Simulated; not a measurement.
# Second-order optical response of CdHSCl (model structure)

How strongly does CdHSCl (model structure) double the frequency of light? The cell was made here by substitution or stacking, whether or not such a phase is known.

Calculated with an electronic-structure code; DFT, PBE, plane-wave PAW, default files, scalar-relativistic, independent-particle optical response without local fields.

## 1. The starting structure

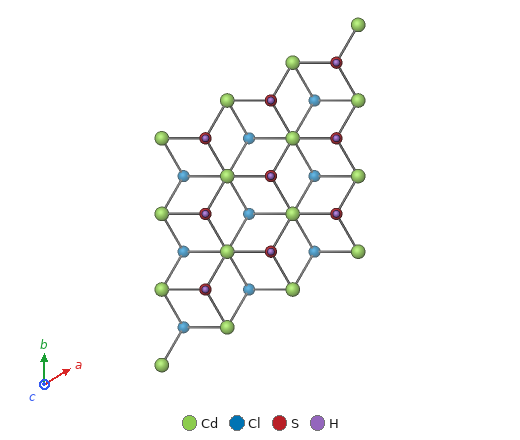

The cell as given, from above (cadmium green, chlorine blue, sulfur red, hydrogen purple). 3×3×1 cells are drawn. Some periodic images of atoms are drawn too.

The cell holds 4 atoms: 1 Cd, 1 Cl, 1 S and 1 H. Cell: a = 4.040 Å, b = 4.040 Å, c = 31.394 Å, α = 90.0°, β = 90.0°, γ = 60.0°. All O replaced by S in a single layer of CdHClO. Vacuum lies along c. The height across the vacuum is the one that the program set for its solve, not the one typed.

## 2. Relaxation

Spectra hang on bond lengths, so the cell is first brought to its minimum.

This step: DFT, PBE, plane-wave PAW, default files, scalar-relativistic, relaxation.

File input.yaml:

```yaml
crystal:
  lattice:
    - [4.03982764, 0.0, 0.0]
    - [2.01991382, 3.49859336, 0.0]
    - [0.0, 0.0, 19.44460935]
  atoms:
    - { symbol: Cd, position: [0.0, 0.0, 0.49783089] }
    - { symbol: Cl, position: [0.33333333, 0.33333333, 0.402361] }
    - { symbol: S, position: [0.66666667, 0.66666667, 0.54497716] }
    - { symbol: H, position: [0.66666667, 0.66666667, 0.597639] }
  periodic: [true, true, false]
kpoints:
  mp_grid: { grid: [8, 8, 1] }
scf:
  occupations: { method: fermi_dirac, width: 0.05 }
hamiltonian:
  xc: pbe
  pseudopotentials: { kind: paw }
output:
  forces: true
  stress: true
relax:
  f_tol: 0.02
  max_steps: 50
  cell: {}
```

Started as:

```sh
$ dft run input.yaml --threads 4 --pin off --max-ram 8192MiB --backend cpu --events-out ev --progress --plain --runs-dir out
```

Numbers of over 12 decimals in the logs are rounded to 6 here.

Log:

```text
[...]
cell:  # Å, volume = 454.9397 Å³
    - [4.090598, 0.0, 0]
    - [2.045299, 3.542562, 0]
    - [0, 0, 31.394209]
  atoms:
    - { symbol: Cd, position: [3.047554420012341e-17, 2.949029909160572e-17, 0.296985] }
    - { symbol: Cl, position: [0.333333, 0.333333, 0.252157] }
    - { symbol: S, position: [0.666667, 0.666667, 0.336512] }
    - { symbol: H, position: [0.666667, 0.666667, 0.379599] }
[key lines of the parts left out:]
SCF converged after 7 iterations
Free energy (F): -10254.131198 eV
Fermi energy:    -4.762304 eV
P = ½ c Tr σ = 0.0135 N/m
```

Wall time 59 s (4 threads of AMD EPYC 7R43, shared host); peak memory 0.73 GiB.

With the open boundary the program solves in a cell lengthened to 31.4 Å along the normal; volumes below are of that cell.

Step by step:

```
step  energy less that of the first step (eV)  largest force component (eV/Å)  volume (Å³)
   1                                   0.0000                         20.4903       443.72
   2                                  -2.4208                          6.6084       447.27
   3                                  -2.8645                          2.9824       447.50
   4                                  -2.9706                          0.9866       450.84
   5                                  -2.9884                          0.2036       452.56
   6                                  -2.9906                          0.0546       454.97
   7                                  -2.9907                          0.0074       454.94
  8*                                  -2.9914                          0.0079       454.94
```

Relaxation steps marked * repeat the geometry before them on a plane-wave basis chosen anew for their cell, so energy and pressure can jump there.

Forces are held to the 6 operations that the run works with; a distortion that breaks them can't arise in this run.

```
cell as run  before  after  change
      a (Å)   4.040  4.091  +1.3 %
      b (Å)   4.040  4.091  +1.3 %
```

The atoms that moved most (Å, along periodic axes as changes of fractional coordinates times the final cell, across vacuum about the mean position):

```
atom     dx     dy      dz  length
 Cd1  0.000  0.000  -0.357   0.357
  H4  0.000  0.000   0.296   0.296
 Cl2  0.000  0.000   0.093   0.093
  S3  0.000  0.000  -0.032   0.032
```

The relaxation ends with a largest force component of 0.0079 eV/Å.

## 3. Ground state and bands

First the ground state: is it a metal or has it a gap?

This step: DFT, PBE, plane-wave PAW, default files, scalar-relativistic, ground state.

File input.yaml:

```yaml
crystal:
  lattice:
    - [4.0905981301, 0.0, 0.0]
    - [2.045299065, 3.5425618973, 0.0]
    - [0.0, 0.0, 31.3942088493]
  atoms:
    - { symbol: Cd, position: [0.0, 0.0, 0.296984969] }
    - { symbol: Cl, position: [0.3333333333, 0.3333333333, 0.2521567381] }
    - { symbol: S, position: [0.6666666667, 0.6666666667, 0.3365118415] }
    - { symbol: H, position: [0.6666666667, 0.6666666667, 0.3795990557] }
  periodic: [true, true, false]
kpoints:
  mp_grid: { grid: [8, 8, 1] }
  band_path:
    path:
      - [0.0, 0.0, 0.0]
      - [0.0, -0.5, 0.0]
      - [0.33333333, -0.33333333, 0.0]
      - [0.0, 0.0, 0.0]
    npoints: 20
scf:
  occupations: { method: fermi_dirac, width: 0.05 }
  n_extra_bands: 8
hamiltonian:
  xc: pbe
  pseudopotentials: { kind: paw }
output:
  forces: true
  stress: true
  populations: true
  write_bands: true
```

Log:

```text
[...]
Crystal: 4 atoms, lattice volume = 454.940 Å³
Basis set: ecut = 420 eV, 8841 PW (Γ), exchange–correlation on 60×60×432 points (8 copies of the dense FFT grid, shifted against one another)
Bands: 25, of which v1, the nominal top of the filled ones, is band 17 counted from 1 (16 counted from 0)
[...]
k-points: 10 of 64 (time reversal used)
[...]
SCF 1 converged in 8 iterations: F = -10254.131198 eV  dr2 = 9.80e-9
[...]
SCF converged after 8 iterations
Free energy (F): -10254.131198 eV
[...]
Fermi energy:    -4.762232 eV
[...]
```

The job ended after 31 s (4 threads; peak memory 0.89 GiB).

This step gave:

```
free energy                  : -10254.1312 eV
Fermi energy                 : -4.762 eV
gap by band count            : 2.802 eV
electrons                    : 34
symmetry operations          : 6
gap on the k-mesh            : 2.802 eV
gap on the path              : 2.802 eV
least direct gap on the path : 2.802 eV
```

There is a gap, 2.80 eV on the path. The cell is left with forces up to 0.01 eV/Å after its relaxation.

## 4. Spectrum

The spectrum is a sum over vertical transitions between filled and empty bands at the fixed density, so many empty bands are needed.

This step: DFT, PBE, plane-wave PAW, default files, scalar-relativistic, independent-particle optical response without local fields.

input.yaml, the sections that differ from step 3:

```yaml
kpoints:
  mp_grid: { grid: [8, 8, 1] }
scf:
  occupations: { method: fixed }
output:
  optics:
    e_range: [0, 15]
    de: 0.05
    sigma: 0.05
    nscf_kmesh: { grid: [13, 13, 1] }
    bands: { spectra_wanted_up_to: 15 }
# crystal, hamiltonian: as in step 3
```

Log:

```text
[...]
Crystal: 4 atoms, lattice volume = 454.940 Å³
Basis set: ecut = 420 eV, 8841 PW (Γ)
Bands: 21, of which v1, the nominal top of the filled ones, is band 17 counted from 1 (16 counted from 0)
Symmetry: 6 space group operations
[...]
k-points: 10 of 64 (time reversal used)
[...]
SCF iter   1: F=—  HF=-10254.131671 eV  |F-HF|=—  |Δ(HF+E_count)|=         —  Δρ=9.12e-4  dr2=1.89e-2  ethr=1.77e-3  ⟨swp⟩=6.6  Hψ=1087  notcnv=0  defer=20
[...]
SCF iter  11: F=-10254.131247 eV  HF=-10254.131247 eV  |F-HF|=9.09e-12  |Δ(HF+E_count)|=  1.29e-10  Δρ=3.15e-8  dr2=4.10e-12  ethr=1.00e-12  ⟨swp⟩=14.2  Hψ=1458  notcnv=0
SCF 1 converged in 11 iterations: F = -10254.131247 eV  dr2 = 4.10e-12
[...]
NSCF: frozen V_eff on 21 k-points
[...]
output.optics: what the bands over the 85 summed would add to eps1, eps2 and the energy-loss function is held between a lower and an upper bound (6 Lanczos steps). eps1, eps2 and their loss function (loss_summed_bands) are given on every row as the summed bands alone make them. Along an axis, on a row where the two bounds hold the loss function to about 1 % of the greater of itself and 0.5 % of |1/eps|, its cell (loss_completed) is given, with the completed eps1 and eps2 that it is formed of (a cell that is left empty reads nan in the table and null in the record). The two bounds hold it so along every axis on all 301 rows up to 15.000 eV. [rest of the remark cut]
SCF converged after 11 iterations
Free energy (F): -10254.131247 eV
[...]
Internal energy: -10254.131247 eV  (E = F + TS)
E sigma→0 (E₀):  -10254.131247 eV
Fermi energy:    -6.216003 eV
[...]
--- Band table (eV; the first three rows and the last of 10) ---
  k-point 0: bands = [... 13 lower, -7.2379, -7.2379, -6.2160, -6.2160, -3.4140, -1.7653 (-1.7658°), -1.6694, -0.8634]
  k-point 1: bands = [... 13 lower, -7.4875, -7.3530, -6.5775, -6.2425, -3.0207 (-3.0207°), -1.6098 (-1.6106°), -1.2723, -0.7052]
  k-point 2: bands = [... 13 lower, -7.7468, -7.6311, -7.0708, -6.2901, -2.3786 (-2.3786°), -1.5218 (-1.5218°), -0.5264, -0.1834]
  k-point 9: bands = [... 13 lower, -8.4747, -7.9617, -7.5417, -6.5837, -1.7101, -0.8636, 0.7711, 1.2316]
  ° read free of the cell's end (the report's vacuum.weakly_bound_levels)
```

It took 2.7 min on 4 threads; peak memory 1.6 GiB.

Read-outs, printed or worked out from the files:

```
static polarisability along x                         : 1.623 Å
onset (0.5 % absorbance, or the direct gap if higher) : 2.812 eV
strongest absorbance peak                             : 5.712 eV
peak absorbance                                       : 16.85 %
least direct gap on the mesh                          : 2.802 eV
bands summed                                          : 85
spectra valid up to                                   : 20.41 eV
program's estimate of the k-sum error in Im epsilon   : 0.12 %
electrons in the f-sum                                : 15.85
```

The absorbance of the free sheet, E ∥ x or y has structure finer than the step of the table below, so its rows give means over 1 eV, whole bins alone (the curve runs from 0 to 15 eV). Peaks (eV: height): 5.7: 16.7, 6.5: 12.6, 7.1: 9.47, 7.6: 9.63, 8.9: 11.1, 10.1: 9.78, 10.9: 9.93.

Table of absorbance of the free sheet, E ∥ x or y by photon energy; means over each step:

```
photon energy (eV)  absorbance of the free sheet, E ∥ x or y (%)
                 2                                             0
                 3                                         0.522
                 4                                          2.36
                 5                                          5.78
                 6                                          10.3
                 7                                          8.17
                 8                                          7.83
                 9                                          8.09
                10                                          7.77
                11                                          7.66
                12                                          6.30
                13                                          6.56
                14                                          5.01
```

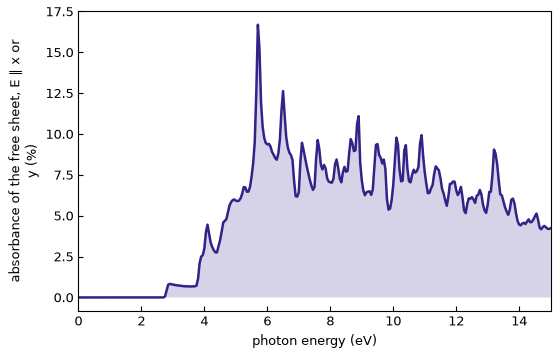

Absorbance of the free sheet, E ∥ x or y against photon energy.

## 5. Second-order susceptibility

The static χ(2) follows from first-order wave functions by the 2n+1 theorem, local fields included.

This step: DFT, PBE, plane-wave PAW, default files, scalar-relativistic, static second-order response by perturbation theory.

input.yaml, as its differences from that of step 4:

```diff
@@ -18,8 +18,3 @@
   pseudopotentials: { kind: paw }
-output:
-  optics:
-    e_range: [0, 15]
-    de: 0.05
-    sigma: 0.05
-    nscf_kmesh: { grid: [13, 13, 1] }
-    bands: { spectra_wanted_up_to: 15 }
+dielectric:
+  raman: true
```

Log:

```text
[...]
Crystal: 4 atoms, lattice volume = 454.940 Å³
Basis set: ecut = 420 eV, 8841 PW (Γ), exchange–correlation on 60×60×432 points (8 copies of the dense FFT grid, shifted against one another)
Bands: 21, of which v1, the nominal top of the filled ones, is band 17 counted from 1 (16 counted from 0)
[...]
k-points: 21 of 64 (irreducible under 2 space group operations, time reversal used)
[...]
SCF 1 converged in 10 iterations: F = -10254.131198 eV  dr2 = 6.84e-11
[...]
DFPT response loops at Γ: preconditioner auto → none (the input reference at scf.mixing.eps_inf says where Resta's filter doesn't serve); β = 0.50; Broyden in place of MSR1
[...]
Bands: 18, of which v1, the nominal top of the filled ones, is band 17 counted from 1 (16 counted from 0)
k-points: 20 of 64 (irreducible under 2 space group operations, time reversal used)
[...]
SCF 1 converged in 7 iterations: F = -10254.124556 eV  dr2 = 4.20e-11
[...]
SCF converged after 10 iterations
Free energy (F): -10254.131198 eV
[...]
Fermi energy:    -6.216056 eV
[...]
ε∞ (high-frequency dielectric tensor):
[...]
α∞ (the layer's polarisability for a field applied outside it; Å, Gaussian; ε∞ is over the cell's 31.394 Å):
[...]
solved inside a basis spanned on kpoints, on 8×8×1 k-points: ε∞ is read to err by 2.5e-3, Z* by 2.2e-2 e (field_mesh: kpoints solves on kpoints); Z* is corrected for what the basis lacks
[...]
```

The job ended after 12 min (4 threads; peak memory 2 GiB).

Numbers from this step:

```
largest chi(2) component at low energy : 3.752 nm pm/V
```

Static second-order susceptibility; symmetry ties some of these components together, cell value times cell height. Chi2, by row:

```
component  χ(2) (nm·pm/V)
      xxy           -3.75
      xxz           -1.32
      yyy            3.75
      yyz           -1.32
      zzz            -0.3
```

## 6. What came out

```
gap on the path                                                      : 2.80 eV
least direct gap on the path                                         : 2.80 eV
static polarisability along x                                        : 1.62 Å
onset (0.5 % absorbance, or the direct gap if higher)                : 2.81 eV
strongest absorbance peak                                            : 5.71 eV
peak absorbance                                                      : 16.8 %
largest chi(2) component at low energy (second-order susceptibility) : 3.75 nm pm/V
```

**Reading.** The largest component at low energy is 3.75 nm pm/V. In the base spectrum excitons and phonon-assisted transitions are missing, and so are local fields; PBE gaps are as a rule too small, which pulls the onset down and the polarisability up. In the base run ε includes the program's bounded estimate of what the bands above those summed add. In the base run the cell is 31.4 Å high, and the in-plane polarisability is (ε − 1) times that height over 4π; a run in another cell uses its own height. Besides steps told in other documents, this task had 1 step that ran out of time; those not told in a step above aren't shown.

[Logs are printed without paths, hosts, clocks, repeated set-up lines and the standing remarks that a program may print on its own settings, such as how far it seeks lower states.]

[Hosts, paths, dates, database ids (printed as entryN), source tags and the programs' standing remarks are cut or masked in the printed files.]
